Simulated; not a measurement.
# LaLu3O6: one candidate of a structure search

Aim: relax a trial structure of LaLu3O6 and see where it ends.

Computed with an electronic-structure code (DFT PBE, scalar-relativistic, plane waves, PAW, unless a step's input says otherwise).

## (1) The structure to begin with

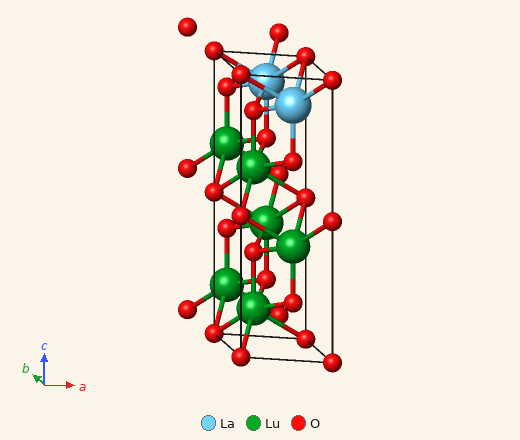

The starting structure, seen slightly off an axis (lanthanum blue, lutetium green, oxygen red). 1×2×1 cells are drawn. Atoms on the faces are drawn again on the opposite ones.

Structure file:

```
La Lu O
1.0
     3.86894    0.00000    0.00000
    -1.93447    3.35060    0.00000
     0.00000    0.00000   12.03159
La Lu O
1 3 6
Direct
  0.66667 0.33333 0.87688
  0.66667 0.33333 0.37688
  0.33333 0.66667 0.12312
  0.33333 0.66667 0.62312
  0.66667 0.33333 0.17705
  0.66667 0.33333 0.67705
  0.33333 0.66667 0.32295
  0.33333 0.66667 0.82295
  0.00000 0.00000 0.00000
  0.00000 0.00000 0.50000
```

The start is an ordering of an alloy on its end members' structure types: elements ordered on the sites of the La2O3 type, La/Lu on La (P3m1, No. 156).

## (2) A first look at the guess

input.yaml reads:

```yaml
crystal:
  lattice:
    - [3.86893665, 0.0, 0.0]
    - [-1.93446832, 3.35059742, 0.0]
    - [0.0, 0.0, 12.03159407]
  atoms:
    - { symbol: La, position: [0.66666667, 0.33333333, 0.87688217] }
    - { symbol: Lu, position: [0.66666667, 0.33333333, 0.37688217] }
    - { symbol: Lu, position: [0.33333333, 0.66666667, 0.12311783] }
    - { symbol: Lu, position: [0.33333333, 0.66666667, 0.62311783] }
    - { symbol: O, position: [0.66666667, 0.33333333, 0.17705467] }
    - { symbol: O, position: [0.66666667, 0.33333333, 0.67705467] }
    - { symbol: O, position: [0.33333333, 0.66666667, 0.32294533] }
    - { symbol: O, position: [0.33333333, 0.66666667, 0.82294533] }
    - { symbol: O, position: [0.0, 0.0, 0.0] }
    - { symbol: O, position: [0.0, 0.0, 0.5] }
basis:
  ecutwfc: 420
kpoints:
  mp_grid: { grid: [6, 6, 2] }
hamiltonian:
  xc: pbe
scf:
  occupations: { method: gaussian, width: 0.1 }
  lower_state_search: "off"
output:
  forces: true
  stress: true
  eigenvalues: true
```

Command:

```bash
$ dft run input.yaml --threads 4 --pin off --max-ram 8192MiB --backend cpu --events-out ev --progress --plain --runs-dir out
```

Output:

```text
Warning: RAYON_NUM_THREADS=4 ignored (pool sized by the plan → 4); use --threads N
Engine: dft, aarch64-unknown-linux-gnu
Pseudopotentials: kind: paw
Pseudopotential: La, paw, valence charge 11, recommended cutoff 420 eV (normal), La.paw
Pseudopotential: Lu, paw, valence charge 25, recommended cutoff 420 eV (normal), Lu.paw
Pseudopotential: O, paw, valence charge 6, recommended cutoff 420 eV (normal), O.paw
Functional definition: PBE
  parameter kappa = 0.804
  parameter beta = 0.06672455060314922
  exchange = pbe_x(kappa = kappa, mu = beta*pi^2/3)
  correlation = pbe_c(beta = beta)
Crystal: 10 atoms, lattice volume = 155.969 Å³
Basis set: ecut = 420 eV, 3077 PW (Γ), exchange–correlation on 54×54×162 points (8 copies of the dense FFT grid, shifted against one another)
Bands: 74, of which v1, the nominal top of the filled ones, is band 61 counted from 1 (60 counted from 0)
Symmetry: 6 space group operations
Space group: P3m1 (ITA 156), of the structure as read, at distance tolerance 5.4e-5 Å
k-points: 14 of 72 (time reversal used)
Non-local potential: La, projectors of the file, l = 0: 3, l = 1: 2, l = 2: 2, l = 3: 3
Non-local potential: Lu, projectors of the file, l = 0: 3, l = 1: 2, l = 2: 2, l = 3: 3
Non-local potential: O, projectors of the file, l = 0: 2, l = 1: 2, l = 2: 1
PAW form: soft (Blöchl's): semilocal exchange-correlation on the pseudo side does not see the compensation charge
PAW one-centre angular grid: La, 590 points (default); XC on 64 Gauss nodes
PAW one-centre angular grid: Lu, 590 points (default); XC on 64 Gauss nodes
PAW one-centre angular grid: O, 110 points (default); XC on 64 Gauss nodes
Initial density: superposition of atomic densities (neutral atoms: chi_scale 0, normalization atom), corrected by the library's trained network
Initial wavefunctions: pseudopotential atomic-orbital guess
Functional: x = pbe(κ = 0.804, μ = 0.2195149727645171), c = pbe(β = 0.06672455060314922)
SCF iter   1: F=—  HF=-53869.724583 eV  |F-HF|=—  |Δ(HF+E_count)|=         —  Δρ=3.06e-3  dr2=5.57e-2  ethr=1.77e-3  ⟨swp⟩=6.4  Hψ=4529  notcnv=0
preconditioner: auto → Resta (q_TF=auto, 2.619 Å⁻¹)  ε∞=6.4  [insulator: Δε(μ)=3.061 eV  Ē_g=13.765 eV  σ=0.100 eV  W_gap=1.00  n_scr=52 (ndim 8)  ℏωp=32.0 eV  f_vac=0.052  D(μ)=0.00/eV (n_scr^D=0)  ε∞_Penn≈6.4]
SCF iter   2: F=—  HF=-53869.709935 eV  |F-HF|=—  |Δ(HF+E_count)|=   1.46e-2  Δρ=1.57e-3  dr2=1.77e-2  ethr=4.57e-5  ⟨swp⟩=2.9  Hψ=2221  notcnv=0  defer=21
SCF iter   3: F=—  HF=-53869.707293 eV  |F-HF|=—  |Δ(HF+E_count)|=   2.64e-3  Δρ=9.55e-4  dr2=3.36e-3  ethr=1.45e-5  ⟨swp⟩=2.8  Hψ=1593  notcnv=0  defer=11
automatic band count: iteration 3 solves 71 bands in place of 74: the levels show a gap, and the empty bands left out lie too high to hold charge; the band table lists the bands solved (type scf.n_extra_bands for more)
SCF iter   4: F=—  HF=-53869.706604 eV  |F-HF|=—  |Δ(HF+E_count)|=   6.89e-4  Δρ=5.31e-4  dr2=4.33e-4  ethr=2.75e-6  ⟨swp⟩=2.3  Hψ=1773  notcnv=0  defer=11
SCF iter   5: F=—  HF=-53869.706406 eV  |F-HF|=—  |Δ(HF+E_count)|=   1.97e-4  Δρ=2.81e-4  dr2=1.26e-4  ethr=3.55e-7  ⟨swp⟩=2.7  Hψ=2081  notcnv=0  defer=16
SCF iter   6: F=—  HF=-53869.706375 eV  |F-HF|=—  |Δ(HF+E_count)|=   3.09e-5  Δρ=1.46e-4  dr2=3.79e-5  ethr=1.03e-7  ⟨swp⟩=2.1  Hψ=1794  notcnv=0  defer=16
SCF iter   7: F=—  HF=-53869.706542 eV  |F-HF|=—  |Δ(HF+E_count)|=   1.67e-4  Δρ=8.13e-5  dr2=9.94e-6  ethr=3.11e-8  ⟨swp⟩=2.1  Hψ=1853  notcnv=0  defer=45
SCF iter   8: F=—  HF=-53869.706543 eV  |F-HF|=—  |Δ(HF+E_count)|=   1.12e-6  Δρ=3.17e-5  dr2=1.71e-6  ethr=8.15e-9  ⟨swp⟩=2.2  Hψ=1806  notcnv=0  defer=45
SCF iter   9: F=—  HF=-53869.706543 eV  |F-HF|=—  |Δ(HF+E_count)|=   4.57e-7  Δρ=1.56e-5  dr2=3.27e-7  ethr=1.40e-9  ⟨swp⟩=2.1  Hψ=1862  notcnv=0  defer=45
SCF iter  10: F=—  HF=-53869.706544 eV  |F-HF|=—  |Δ(HF+E_count)|=   3.37e-7  Δρ=1.11e-5  dr2=1.88e-7  ethr=8.20e-11  ⟨swp⟩=16.6  Hψ=6938  notcnv=0
SCF iter  11: F=-53869.706544 eV  HF=-53869.706544 eV  |F-HF|=2.93e-8  |Δ(HF+E_count)|=   3.31e-8  Δρ=3.41e-6  dr2=2.33e-8  ethr=8.20e-11  ⟨swp⟩=4.9  Hψ=5620  notcnv=0
SCF 1 converged in 11 iterations: F = -53869.706544 eV  dr2 = 2.33e-8
SCF converged after 11 iterations
Free energy (F): -53869.706544 eV
Harris-Foulkes:  -53869.706544 eV  (|F-HF|=2.93e-8)
Internal energy: -53869.706544 eV  (E = F + TS)
E sigma→0 (E₀):  -53869.706544 eV
Fermi energy:    11.847324 eV
--- Per-component energies (eV) ---
  E_band       = -28.051560
  E_kinetic    = 2477.432384
  E_local      = -24441.490649  (includes V_loc(G=0)·N_el)
  E_nonlocal   = 2111.370562
  E_hartree    = 10259.221150
  E_xc         = -1236.057809
  E_vxc        = -1486.286823  (∫ρ·V_xc dr)
  E_paw        = -28481.592226  (= ΣΔE_a)
  E_vpaw       = 792.468994  (= ΣTr[D̂ρ^β])
  E_aug_tail   = 0.014655  (compensation charges beyond the density's cutoff)
  E_ewald      = -14558.604610
  E_smearing   = -0.000000  (= −TS)
  E_closure    = 0.000000  (closes the sum)
  Σ components = -53869.706544   (vs F -53869.706544, Δ=0.00e0)
--- Forces (eV/Å), atoms counted from 1 ---
  atom   1  La    -0.00000000    -0.00000000     0.41128898
  atom   2  Lu     0.00000000     0.00000000    -1.47289648
  atom   3  Lu    -0.00000000    -0.00000000     1.65655557
  atom   4  Lu    -0.00000000    -0.00000000     1.17356829
  atom   5  O      0.00000000     0.00000000    -0.36806720
  atom   6  O      0.00000000     0.00000000    -1.42520049
  atom   7  O     -0.00000000    -0.00000000     0.41610501
  atom   8  O     -0.00000000    -0.00000000    -1.10050648
  atom   9  O      0.00000000    -0.00000000     0.64869788
  atom  10  O     -0.00000000    -0.00000000     0.06044233
  max |Σ_I F_I| component: 1.26e-5 eV/Å
--- Stress (GPa, compression-positive) ---
      -15.587787       0.000000      -0.000000
        0.000000     -15.587787       0.000000
       -0.000000       0.000000      -9.880879
  P = ⅓ Tr σ = -13.6855 GPa (-136.855 kbar)
--- Band table (eV; the first three rows and the last of 14) ---
  k-point 0: bands = ["-44.1041", "-44.0081", "-43.9561", "-19.2351", "-14.9186", "-14.8125", "-14.6737", "-14.6737", "-14.6667", "-14.5766", "-14.5766", "-14.5208", "-14.5208", "-6.4235", "-5.9101", "-5.5013", "-5.4210", "-5.0470", "-4.9089", "-2.6817", "-2.6817", "-1.9789", "7.1156", "7.1285", "7.1285", "7.1792", "7.1958", "7.1958", "7.2248", "7.2248", "7.2318", "7.2450", "7.2576", "7.2576", "7.2848", "7.3079", "7.3296", "7.3296", "7.3588", "7.3588", "7.3692", "7.3826", "7.4351", "7.4511", "7.5583", "7.5583", "8.0181", "8.0181", "8.0384", "8.1267", "8.1267", "8.3204", "8.6253", "8.6253", "8.9014", "9.4322", "9.7808", "9.7808", "9.8827", "9.8827", "10.2899", "13.4048", "14.9573", "15.1344", "15.1344", "15.3937", "15.4536", "15.4536", "15.6475", "15.9998", "16.0419"]
  k-point 1: bands = ["-44.1041", "-44.0081", "-43.9561", "-19.2351", "-14.9166", "-14.8161", "-14.6737", "-14.6737", "-14.6651", "-14.5766", "-14.5766", "-14.5208", "-14.5208", "-6.4375", "-5.8516", "-5.5531", "-5.4331", "-5.0260", "-4.9106", "-2.6817", "-2.6817", "-1.9789", "7.1232", "7.1285", "7.1285", "7.1759", "7.1958", "7.1958", "7.1995", "7.2257", "7.2257", "7.2346", "7.2583", "7.2583", "7.2848", "7.3182", "7.3182", "7.3299", "7.3550", "7.3550", "7.3627", "7.3826", "7.4351", "7.6569", "7.6581", "7.6581", "7.7000", "7.7902", "7.7902", "8.3384", "8.3384", "8.5568", "8.5568", "8.5767", "8.7550", "9.7002", "9.7821", "9.7821", "9.8782", "9.8782", "9.9913", "13.7896", "14.6738", "15.2059", "15.2368", "15.2368", "15.3578", "15.3578", "15.4128", "16.0092", "16.0116"]
  k-point 2: bands = ["-44.1029", "-44.0070", "-43.9550", "-19.1938", "-14.9026", "-14.8155", "-14.7289", "-14.6835", "-14.6713", "-14.6208", "-14.5858", "-14.5700", "-14.5295", "-6.3980", "-5.8131", "-5.7567", "-5.3441", "-5.1078", "-4.9701", "-2.7667", "-2.4456", "-1.9332", "7.0738", "7.1011", "7.1377", "7.1576", "7.1935", "7.2003", "7.2045", "7.2273", "7.2318", "7.2420", "7.2534", "7.2688", "7.2717", "7.3123", "7.3168", "7.3325", "7.3540", "7.3571", "7.3653", "7.3733", "7.4105", "7.5059", "7.6204", "7.7627", "7.8103", "8.0097", "8.0678", "8.1790", "8.2815", "8.4430", "8.4772", "8.8391", "9.0649", "9.2658", "9.6139", "9.7942", "9.8952", "10.0000", "10.1214", "13.9915", "15.0269", "15.1323", "15.3583", "15.3801", "15.4912", "15.6152", "15.8060", "15.9995", "16.0238"]
  k-point 13: bands = ["-44.0990", "-44.0031", "-43.9512", "-19.0437", "-14.8677", "-14.8603", "-14.7834", "-14.7832", "-14.7781", "-14.6767", "-14.6559", "-14.6526", "-14.6196", "-7.0179", "-5.7634", "-5.3933", "-5.2436", "-5.2161", "-5.0451", "-2.8862", "-2.6204", "-1.2749", "6.9102", "7.0075", "7.0396", "7.1576", "7.1813", "7.1822", "7.2328", "7.2377", "7.2430", "7.2485", "7.2617", "7.2763", "7.3203", "7.3333", "7.3363", "7.3375", "7.3470", "7.3534", "7.3815", "7.3876", "7.3959", "7.5273", "7.7059", "7.7395", "7.7434", "7.9447", "7.9771", "8.6823", "8.7305", "8.9300", "8.9643", "9.1583", "9.2499", "9.4343", "9.4988", "9.6670", "9.7291", "9.9174", "10.0445", "14.5437", "14.7725", "15.3755", "15.4293", "15.6847", "15.8021", "15.8375", "15.9209", "16.0937", "16.1085"]
```

Wall time 7 s (4 threads of Arm Neoverse V1, shared host); peak memory 0.54 GiB.

From the probe: pressure -13.7 GPa, largest force 1.66 eV/Å, gap on this mesh 3.11 eV. A cheap, loose relaxation comes first.

[end of part 1 of 4]
